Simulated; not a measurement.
# Infrared lines of NaCl

NaCl in the cubic space group Fm3̄m, with a = 5.602 Å. Zone-centre modes computed with PBEsol by linear response (a plane-wave cutoff of 420 eV and 6 × 6 × 6 k-points), at the computed lattice constants. Each line is drawn with a width of 8 cm⁻¹, chosen for the plot; the lines are those of transverse modes, and the longitudinal ones of polar modes lie higher.

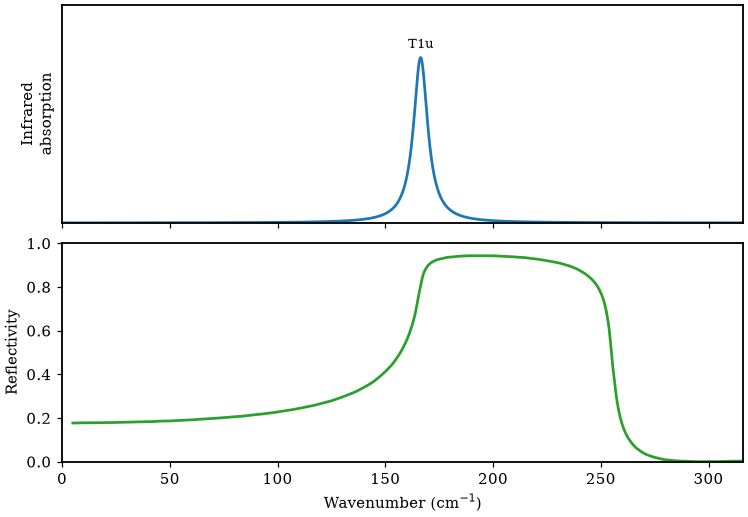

With two atoms in the primitive cell there are 3 optical modes. The two transverse ones lie at 166.4 cm⁻¹; the longitudinal one is lifted by its electric field. The vibrations raise the dielectric constant from 2.57 (electrons alone) to 6.02. By the Lyddane–Sachs–Teller relation the longitudinal partner of the single infrared mode then lies at 255 cm⁻¹. More than 80 % of the light is reflected from about 165 to 250 cm⁻¹: the reststrahlen band. The reflectivity treats each mode as an oscillator whose damping is assumed to be 2 % of its frequency.

The run (DFPT phonons, PBEsol, NaCl, 2 atoms, k-mesh 6×6×6, cutoff 420 eV) took 5 s on 4 threads of Arm Neoverse V2, shared host.
